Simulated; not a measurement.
# V_B–H₂ in BP: formation energy and charge states

A B vacancy with two hydrogen atoms (V_B–H₂) in BP (F4̄3m), in a supercell of 54 atoms, by r²SCAN. Formation energies are given with chemical potentials of the pure elements. For B that is the B-rich limit. Other conditions shift all charge states alike, by an amount that depends on the compounds of H too. Each straight piece belongs to one charge state, whose charge is the slope; dots mark the transition levels.

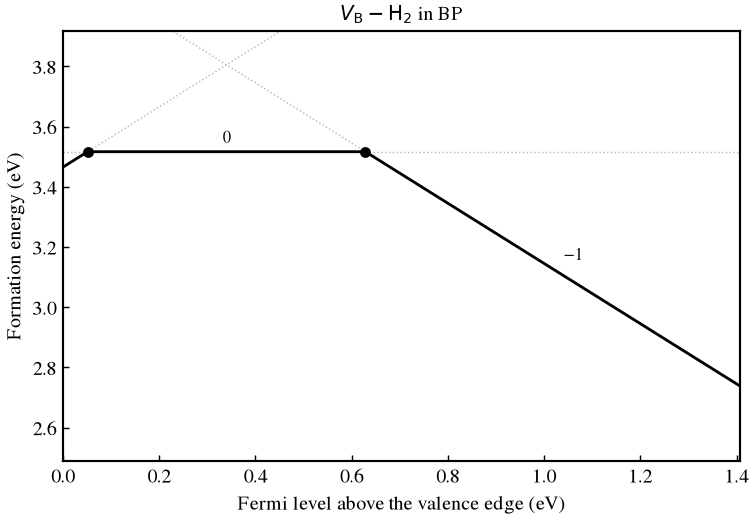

## Questions

1. Where is the level ε(0/−1)?

## Answers

1. 0.63 eV above the valence edge, which is 0.78 eV below the conduction edge.

Levels within about 0.2 eV of a band edge can't be told from shallow ones in a cell of 54 atoms. Charge states from +1 to −1 were run. Charged states carry corrections for the periodic images and the potential's zero, of up to 0.33 eV. The gap is 1.41 eV in r²SCAN, as a rule still less than the measured one. H is taken from the pure element. If one of its compounds is more stable under these conditions, the defect costs more, by the same amount in every charge state.

Unless a measurement is named, the values are calculated.

Wall times in the study that this comes from, which may hold more runs than are used here, all on 4 threads of Arm Neoverse V1, shared host:

| run | level | formula | atoms | charge | k-mesh | cutoff | runs | wall time |
| --- | --- | --- | --- | --- | --- | --- | --- | --- |
| relaxation of atoms | r2SCAN | B26P27H2 | 55 | -1 | 2×2×2 | 500 eV | 1 | 4.6 min |
| relaxation of atoms | r2SCAN, spin-polarised | B26P27H2 | 55 | -1 | 2×2×2 | 500 eV | 1 | 7.5 min |
| relaxation of atoms | r2SCAN, spin-polarised | B26P27H2 | 55 | 0 | 2×2×2 | 500 eV | 1 | 12 min |
| relaxation of atoms | r2SCAN | B26P27H2 | 55 | +1 | 2×2×2 | 500 eV | 1 | 3.7 min |
| relaxation of atoms | r2SCAN, spin-polarised | B26P27H2 | 55 | +1 | 2×2×2 | 500 eV | 1 | 7 min |
| relaxation of atoms | r2SCAN | BP | 2 | 0 | 6×6×6 | 500 eV | 1 | 1.2 s |
| SCF, from a saved state | r2SCAN | B26P27H2 | 55 | -1 | 2×2×2 | 500 eV | 1 | 28 s |
| SCF, from a saved state | r2SCAN, spin-polarised | B26P27H2 | 55 | 0 | 2×2×2 | 500 eV | 4 | 1.8 to 2 min each |
| SCF and fields at the nuclei, from a saved state | r2SCAN, spin-polarised | B26P27H2 | 55 | -1 | 2×2×2 | 500 eV | 1 | 66 s |
| SCF and fields at the nuclei, from a saved state | r2SCAN, spin-polarised | B26P27H2 | 55 | 0 | 2×2×2 | 500 eV | 1 | 59 s |
| SCF, from a saved state | r2SCAN | B26P27H2 | 55 | +1 | 2×2×2 | 500 eV | 1 | 25 s |
| SCF and fields at the nuclei, from a saved state | r2SCAN, spin-polarised | B26P27H2 | 55 | +1 | 2×2×2 | 500 eV | 1 | 63 s |
| SCF and bands | r2SCAN | BP | 2 | 0 | 6×6×6 | 500 eV | 1 | 2 s |
| place-levels (post-processing) | r2SCAN | B26P27H2 | 55 | 0 | – | – | 1 | 0.57 s |

Each time is that of one step. Some steps read the files of earlier runs, which need not all be listed here.
